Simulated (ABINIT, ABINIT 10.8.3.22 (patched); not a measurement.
# A GW run on Ca2Pb (Fm-3m) in ABINIT, with inputs changed

A base run on Ca2Pb (Fm-3m), then changed inputs.

Program: ABINIT 10.8.3.22 (patched build). Level of theory: LDA and many-body steps on it, plane waves. Results are calculated unless marked as measured.

### 1. The starting structure

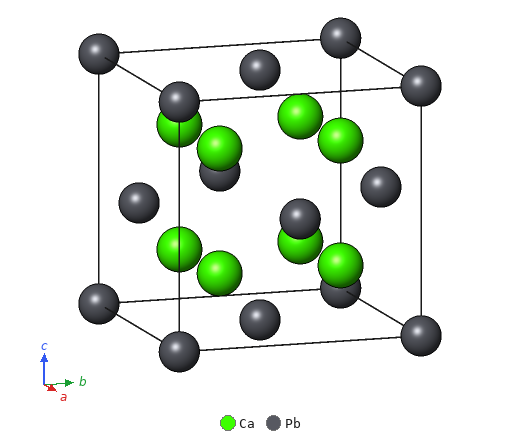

The starting structure, seen slightly off an axis (calcium green, lead dark grey). This picture shows the conventional cell, with its axes. Some periodic images of atoms are drawn too.

The cell and positions are those that the Materials Project relaxed with its own functionals (PBE, PBE+U or r2SCAN), kept fixed. Spin-orbit coupling is left out unless a step names it.

### 2. Screening, 2×2×2 mesh, 99 bands, screening to 122.5 eV

This step: ABINIT 10.8.3.22 (patched build); RPA screening on LDA, plane waves, norm-conserving pseudopotentials.

The RPA dielectric matrix is built and inverted for each q.

run.abi reads:

```
acell 3*1.0 Angstrom
rprim 
  0.000000000000 3.801573480000 3.801573480000
  3.801573480000 0.000000000000 3.801573480000
  3.801573480000 3.801573480000 0.000000000000
ntypat 2
znucl 20 82
natom 3
typat 1 1 2
xred 
  0.750000000000 0.750000000000 0.750000000000
  0.250000000000 0.250000000000 0.250000000000
  0.000000000000 0.000000000000 0.000000000000
pp_dirpath "pseudos"
pseudos "Ca.upf, Pb.upf"
ecut 30
ngkpt 2 2 2
nshiftk 1
shiftk 0 0 0
kptopt 1
chksymbreak 0
istwfk *1
occopt 1
irdwfk 1
optdriver 3
nband 99
ecuteps 4.5
inclvkb 2
awtr 1
symchi 1
indata_prefix "in"
outdata_prefix "out"
tmpdata_prefix "tmp"
```

Started as:

```
> abinit run.abi > log
```

Log:

```text
.Version 10.8.3.22 of ABINIT. v10.8.2 released Aug 2026.

 Symmetries : space group Fm -3 m (#225); Bravais cF (face-center cubic)
[... echo of the input left out ...]
== DATASET  1 ==================================================================
-   mpi_nproc: 1, omp_nthreads: -1 (-1 if OMP is not activated)

--- !DatasetInfo
iteration_state: {dtset: 1, }
dimensions: {natom: 3, nkpt: 3, mband: 99, nsppol: 1, nspinor: 1, nspden: 1, mpw: 5817, }
cutoff_energies: {ecut:  30.0, pawecutdg:  -1.0, }
electrons: {nelect:   3.40000000E+01, charge:   0.00000000E+00, occopt:   1.00000000E+00, tsmear:   1.00000000E-02, }

 SCREENING: Calculation of the susceptibility and dielectric matrices

 Based on a program developped by R.W. Godby, V. Olevano, G. Onida, and L. Reining.
 Incorporated in ABINIT by V. Olevano, G.-M. Rignanese, and M. Torrent.
.Using double precision arithmetic ; gwpc =  8

[... cell and pseudopotentials left out ...]
--------------------------------------------------------------------------------

 ==== K-mesh for the wavefunctions ====
 Number of points in the irreducible wedge :     3
[... list of points left out ...]
 Together with 48 symmetry operations and time-reversal symmetry
 yields     8 points in the full Brillouin Zone.

 ==== Q-mesh for the screening function ====
 Number of points in the irreducible wedge :     3
[... list of points left out ...]
 Together with 48 symmetry operations and time-reversal symmetry
 yields     8 points in the full Brillouin Zone.

 setmesh: FFT mesh size selected  =    36x   36x   36
          total number of points  =        46656

 vcoul_init : cutoff-mode = AUXILIARY_FUNCTION
 q-points for optical limit:   1
     1)      0.000010    0.000020    0.000030

- screening: taking advantage of time-reversal symmetry
- Maximum band index for partially occupied states nbvw = 17
- Remaining bands to be divided among processors   nbcw = 82
- Number of bands treated by each node ~82

 Number of electrons calculated from density =   34.0000; Expected =   34.0000
 average of density, n =  0.045852
 r_s =    1.7332
 omega_plasma =   20.6555 [eV]

 calculating chi0 at frequencies [eV] :
  1    0.000000E+00    0.000000E+00
  2    0.000000E+00    2.065555E+01

--------------------------------------------------------------------------------
  q-point number  1        q = ( 0.000000, 0.000000, 0.000000) [r.l.u.]
--------------------------------------------------------------------------------
[... chi0 elements left out ...]
 For q-point:  0.000010 0.000020 0.000030
  dielectric constant =  56.9336
  dielectric constant without local fields =  74.3502

  Average fulfillment of the sum rule on Im[epsilon] for q-point    1 :     60.86  [%]
[... wings left out ...]
  q-point number  2        q = ( 0.500000, 0.000000, 0.000000) [r.l.u.]
--------------------------------------------------------------------------------
[... chi0 elements left out ...]
  Average fulfillment of the sum rule on Im[epsilon] for q-point    2 :     69.41  [%]

 [... 1 further q-points ...]
```

Run time: 29 s. Hardware: 1 MPI rank of Intel Xeon Platinum 8375C at 2.90GHz (Ice Lake), shared host; peak memory 0.34 GiB.

Numbers from this step:

```
ε∞ with local fields, on this mesh, along the program's q direction : 56.93
the same without local fields                                       : 74.35
plasma frequency                                                    : 20.66 eV
plane waves in the screening matrix                                 : 331
```

Local fields lower ε∞ by 23 %. On a Γ-centred mesh this coarse the value itself is usually too large, while a short band sum pulls it down.

### 3. Base

The self-energy is evaluated for the states that the input lists, and the levels follow from it, in one-shot runs by the linearised quasiparticle equation.

This step: G0W0 on LDA, plane waves, norm-conserving pseudopotentials.

run.abi, as its differences from that of step 2:

```diff
@@ -24,8 +24,19 @@
 irdwfk 1
-optdriver 3
+optdriver 4
 nband 99
+gwcalctyp 0
+ecutsigx 30
+symsigma 1
+nkptgw 3
+kptgw 
+  0.5000000000 0.0000000000 0.0000000000
+  0.5000000000 0.5000000000 0.0000000000
+  0.0000000000 0.0000000000 0.0000000000
+bdgw 
+  16 20
+  16 19
+  15 20
 ecuteps 4.5
-inclvkb 2
-awtr 1
-symchi 1
+irdscr 1
+ppmodel 1
 indata_prefix "in"
```

Started as:

```
> abinit run.abi > log
```

Log:

```text
.Version 10.8.3.22 of ABINIT. v10.8.2 released Aug 2026.

 Symmetries : space group Fm -3 m (#225); Bravais cF (face-center cubic)
[... echo of the input left out ...]
== DATASET  1 ==================================================================
-   mpi_nproc: 1, omp_nthreads: -1 (-1 if OMP is not activated)

--- !DatasetInfo
iteration_state: {dtset: 1, }
dimensions: {natom: 3, nkpt: 3, mband: 99, nsppol: 1, nspinor: 1, nspden: 1, mpw: 5817, }
cutoff_energies: {ecut:  30.0, pawecutdg:  -1.0, }
electrons: {nelect:   3.40000000E+01, charge:   0.00000000E+00, occopt:   1.00000000E+00, tsmear:   1.00000000E-02, }

 SIGMA: Calculation of the GW corrections

 Based on a program developped by R.W. Godby, V. Olevano, G. Onida, and L. Reining.
 Incorporated in ABINIT by V. Olevano, G.-M. Rignanese, and M. Torrent.
.Using double precision arithmetic ; gwpc =  8

[... cell and pseudopotentials left out ...]
--------------------------------------------------------------------------------

 ==== K-mesh for the wavefunctions ====
 Number of points in the irreducible wedge :     3
[... list of points left out ...]
 Together with 48 symmetry operations and time-reversal symmetry
 yields     8 points in the full Brillouin Zone.

 ==== Q-mesh for screening function ====
 Number of points in the irreducible wedge :     3
[... list of points left out ...]
 Together with 48 symmetry operations and time-reversal symmetry
 yields     8 points in the full Brillouin Zone.

 vcoul_init : cutoff-mode = AUXILIARY_FUNCTION
 q-points for optical limit:   1
     1)      0.000010    0.000020    0.000030
 setmesh: FFT mesh size selected  =    50x   50x   50
          total number of points  =       125000

 Number of electrons calculated from density =   34.0000; Expected =   34.0000
 average of density, n =  0.045852
 r_s =    1.7332
 omega_plasma =   20.6555 [eV]

 === KS Band Gaps ===
  >>>> For spin  1
   Minimum direct gap =   0.7222 [eV], located at k-point      :   0.5000  0.5000  0.0000
   Fundamental gap    =   0.6721 [eV], Top of valence bands at :   0.5000  0.0000  0.0000
                                       Bottom of conduction at :   0.5000  0.5000  0.0000
 SIGMA fundamental parameters:
 PLASMON POLE MODEL  1
 number of plane-waves for SigmaX                 5817
 number of plane-waves for SigmaC and W            331
 number of plane-waves for wavefunctions          5817
 number of bands                                    99
 number of independent spin polarizations            1
 number of spinorial components                      1
 number of k-points in IBZ                           3
 number of q-points in IBZ                           3
 number of symmetry operations                      48
 number of k-points in BZ                            8
 number of q-points in BZ                            8
 number of frequencies for dSigma/dE                 9
 frequency step for dSigma/dE [eV]                0.25
 number of omega for Sigma on real axis              0
 max omega for Sigma on real axis  [eV]           0.00
 zcut for avoiding poles [eV]                     0.10

 EPSILON^-1 parameters (SCR file):
 dimension of the eps^-1 matrix on file            331
 dimension of the eps^-1 matrix used               331
 number of plane-waves for wavefunctions          5817
 number of bands                                    99
 number of q-points in IBZ                           3
 number of frequencies                               2
 number of real frequencies                          1
 number of imag frequencies                          1

 matrix elements of self-energy operator (all in [eV])

 Perturbative Calculation

--- !SelfEnergy_ee
iteration_state: {dtset: 1, }
kpoint     : [   0.500,    0.000,    0.000, ]
spin       : 1
KS_gap     :    2.080
QP_gap     :    2.742
Delta_QP_KS:    0.662
data: !SigmaeeData |
     Band     E0 <VxcDFT>   SigX SigC(E0)      Z dSigC/dE  Sig(E)    E-E0       E
       16   3.272 -10.570 -11.729   1.114   0.779  -0.284 -10.605  -0.035   3.237
       17   3.272 -10.570 -11.729   1.114   0.779  -0.284 -10.605  -0.035   3.237
       18   5.351  -9.165  -4.494  -3.864   0.778  -0.285  -8.538   0.628   5.979
       19   5.525 -10.666  -5.051  -4.259   0.762  -0.312  -9.633   1.033   6.558
       20   5.525 -10.666  -5.051  -4.259   0.762  -0.312  -9.633   1.033   6.558

--- !SelfEnergy_ee
iteration_state: {dtset: 1, }
kpoint     : [   0.500,    0.500,    0.000, ]
spin       : 1
KS_gap     :    0.722
QP_gap     :    1.508
Delta_QP_KS:    0.786
data: !SigmaeeData |
     Band     E0 <VxcDFT>   SigX SigC(E0)      Z dSigC/dE  Sig(E)    E-E0       E
       16   3.222  -9.967 -11.595   1.279   0.782  -0.279 -10.240  -0.273   2.948
[...]
--- !SelfEnergy_ee
iteration_state: {dtset: 1, }
kpoint     : [   0.000,    0.000,    0.000, ]
spin       : 1
KS_gap     :    1.100
QP_gap     :    1.473
Delta_QP_KS:    0.373
data: !SigmaeeData |
     Band     E0 <VxcDFT>   SigX SigC(E0)      Z dSigC/dE  Sig(E)    E-E0       E
[...]
18   4.156  -8.714  -4.718  -3.430   0.792  -0.263  -8.266   0.447   4.604
       19   5.088 -11.732  -5.682  -4.343   0.757  -0.321 -10.440   1.293   6.381
       20   5.088 -11.732  -5.682  -4.343   0.757  -0.321 -10.440   1.293   6.381

 New Fermi energy :        1.413643E-01 Ha ,    3.846718E+00 eV

 === QP Band Gaps ===
  >>>> For spin  1
   Minimum direct gap =   1.4731 [eV], located at k-point      :   0.0000  0.0000  0.0000
   Fundamental gap    =   1.2190 [eV], Top of valence bands at :   0.5000  0.0000  0.0000
                                       Bottom of conduction at :   0.5000  0.5000  0.0000

== END DATASET(S) ==============================================================
================================================================================

 -outvars: echo values of variables after computation  --------
           etotal      0.0000000000E+00
            nband          99
             nkpt           3
          spgroup         225
 [... the other variables as echoed above ...]

 Calculation completed.
```

It took 30 s on 1 MPI rank; peak memory 0.37 GiB.

Numbers from this step:

* G0W0 gap on the points computed: 1.219 eV
* starting gap on the mesh: 0.6721 eV
* k of the valence top: 0.5, 0, 0
* k of the conduction bottom: 0.5, 0.5, 0
* Z at the valence top: 0.779
* Z at the conduction bottom: 0.786
* least direct G0W0 gap on the computed points: 1.473 eV

The gap on the mesh goes from 0.67 eV to 1.22 eV, a correction of +0.55 eV.

### 4. Coulomb singularity

run.abi, as its differences from that of step 3:

```diff
@@ -41,2 +41,3 @@
 ppmodel 1
+gw_icutcoul 0
 indata_prefix "in"
```

Started as:

```
> abinit run.abi > log
```

Log:

```text
.Version 10.8.3.22 of ABINIT. v10.8.2 released Aug 2026.

 Symmetries : space group Fm -3 m (#225); Bravais cF (face-center cubic)
[... echo of the input left out ...]
== DATASET  1 ==================================================================
-   mpi_nproc: 1, omp_nthreads: -1 (-1 if OMP is not activated)

--- !DatasetInfo
iteration_state: {dtset: 1, }
dimensions: {natom: 3, nkpt: 3, mband: 99, nsppol: 1, nspinor: 1, nspden: 1, mpw: 5817, }
cutoff_energies: {ecut:  30.0, pawecutdg:  -1.0, }
electrons: {nelect:   3.40000000E+01, charge:   0.00000000E+00, occopt:   1.00000000E+00, tsmear:   1.00000000E-02, }

 SIGMA: Calculation of the GW corrections

 Based on a program developped by R.W. Godby, V. Olevano, G. Onida, and L. Reining.
 Incorporated in ABINIT by V. Olevano, G.-M. Rignanese, and M. Torrent.
.Using double precision arithmetic ; gwpc =  8

[... cell and pseudopotentials left out ...]
--------------------------------------------------------------------------------

 ==== K-mesh for the wavefunctions ====
 Number of points in the irreducible wedge :     3
[... list of points left out ...]
 Together with 48 symmetry operations and time-reversal symmetry
 yields     8 points in the full Brillouin Zone.

 ==== Q-mesh for screening function ====
 Number of points in the irreducible wedge :     3
[... list of points left out ...]
 Together with 48 symmetry operations and time-reversal symmetry
 yields     8 points in the full Brillouin Zone.

 === Spherical cutoff ===

  Cutoff radius .........    11.2298 [Bohr]
  Volume of the sphere ..    5932.08 [Bohr^3]
 q-points for optical limit:   1
     1)      0.000010    0.000020    0.000030
 setmesh: FFT mesh size selected  =    50x   50x   50
          total number of points  =       125000

[...]
Perturbative Calculation

--- !SelfEnergy_ee
iteration_state: {dtset: 1, }
kpoint     : [   0.500,    0.000,    0.000, ]
spin       : 1
KS_gap     :    2.080
QP_gap     :    2.803
Delta_QP_KS:    0.723
data: !SigmaeeData |
     Band     E0 <VxcDFT>   SigX SigC(E0)      Z dSigC/dE  Sig(E)    E-E0       E
       16   3.272 -10.570 -12.195   1.206   0.772  -0.295 -10.894  -0.323   2.949
       17   3.272 -10.570 -12.195   1.206   0.772  -0.295 -10.894  -0.323   2.949
       18   5.351  -9.165  -4.583  -4.063   0.770  -0.299  -8.765   0.400   5.751
[...]
--- !SelfEnergy_ee
iteration_state: {dtset: 1, }
kpoint     : [   0.500,    0.500,    0.000, ]
spin       : 1
KS_gap     :    0.722
QP_gap     :    1.511
Delta_QP_KS:    0.789
data: !SigmaeeData |
     Band     E0 <VxcDFT>   SigX SigC(E0)      Z dSigC/dE  Sig(E)    E-E0       E
[...]
--- !SelfEnergy_ee
iteration_state: {dtset: 1, }
kpoint     : [   0.000,    0.000,    0.000, ]
spin       : 1
KS_gap     :    1.100
QP_gap     :    1.480
Delta_QP_KS:    0.380
data: !SigmaeeData |
     Band     E0 <VxcDFT>   SigX SigC(E0)      Z dSigC/dE  Sig(E)    E-E0       E
[...]
19   5.088 -11.732  -5.781  -4.509   0.751  -0.331 -10.648   1.084   6.172
       20   5.088 -11.732  -5.781  -4.509   0.751  -0.331 -10.648   1.084   6.172

 New Fermi energy :        1.307826E-01 Ha ,    3.558775E+00 eV

 === QP Band Gaps ===
  >>>> For spin  1
   Minimum direct gap =   1.4803 [eV], located at k-point      :   0.0000  0.0000  0.0000
   Fundamental gap    =   1.2200 [eV], Top of valence bands at :   0.5000  0.0000  0.0000
                                       Bottom of conduction at :   0.5000  0.5000  0.0000

== END DATASET(S) ==============================================================
================================================================================

 -outvars: echo values of variables after computation  --------
           etotal      0.0000000000E+00
            nband          99
             nkpt           3
          spgroup         225
 [... the other variables as echoed above ...]

 Calculation completed.
```

Wall time 31 s (1 MPI rank); peak memory 0.37 GiB.

Numbers from this step:

```yaml
g0w0_gap_on_the_points_computed: 1.220 eV
starting_gap_on_the_mesh: 0.6721 eV
k_of_the_valence_top: 0.5, 0, 0
k_of_the_conduction_bottom: 0.5, 0.5, 0
z_at_the_valence_top: 0.772
z_at_the_conduction_bottom: 0.777
least_direct_g0w0_gap_on_the_computed_points: 1.48 eV
```

Against G0W0 in ABINIT (2×2×2 mesh, 99 bands, screening to 122.5 eV, Godby-Needs plasmon pole), the gap moves by +0.001 eV.

### 5. Side by side

Times are wall times on 1 MPI rank of Intel Xeon Platinum 8375C at 2.90GHz (Ice Lake), shared host, good to a factor of about two. A run's time includes the screening step that it read.

```
                run   mesh  bands  screening cutoff (eV)  DFT gap (eV)  gap on the mesh (eV)  direct (eV)  ε∞ used  time
               base  2×2×2     99                  122.5         0.672                 1.219        1.473    56.93  59 s
Coulomb singularity  2×2×2     99                  122.5         0.672                 1.220        1.480    56.93  59 s
```

### 6. Results

| Quantity | Value |
| --- | --- |
| base | 1.219 eV |
| Coulomb singularity | 1.220 eV |
| known limits | not at the basis limit; exchange with frozen shells missing; mesh may overstate the screening; no spin-orbit coupling; coarse k mesh |

What this shows: Coulomb singularity: no change against base (keys changed: gw_icutcoul). Bands and cutoff are finite, so the gap is not at the basis limit. The miss can reach some tenths of an eV and take either sign; the mesh is an error of its own. The 2×2×2 mesh is coarse for this cell, which bears on the long-range parts of exchange and screening. Where an edge is built on 6p states of lead, bismuth or thallium, scalar-relativistic gaps usually stand too wide, by a few tenths to over one eV. The norm-conserving file of at least one element keeps a d shell over frozen s and p shells of the same row. Exchange with those shells is missing from the self-energy, an error of 0.3 to 0.9 eV in cases checked, whose sign depends on which edge lies on those atoms. The RPA ε∞ on this mesh reaches over 25; with a narrow direct gap a coarse mesh can overstate it, and the correction is then too small. The many-body steps are scalar-relativistic: spin-orbit coupling is not in them.

[Paths, hosts, dates, memory and timing lines, banners, echoed tables and standing remarks are left out of the program output.]

[Logs are printed without paths, hosts, clocks, repeated set-up lines and the standing remarks that a program may print on its own settings, such as how far it seeks lower states.]

[Runs of the session that timed out or met a known fault of the program may be left out.]

[Hosts, paths, dates, database ids (printed as entryN), source tags and the programs' standing remarks are cut or masked in the printed files.]

[G0W0 gaps are taken among the corrected bands and points alone; a level outside them can change the order at an edge.]

[Where the unnamed code stands beside ABINIT at settings called matched, ABINIT's density can come from a denser mesh and the files from another edition; pairs whose starting gaps differed by over 0.03 eV were left out, so agreement reads better than it is.]
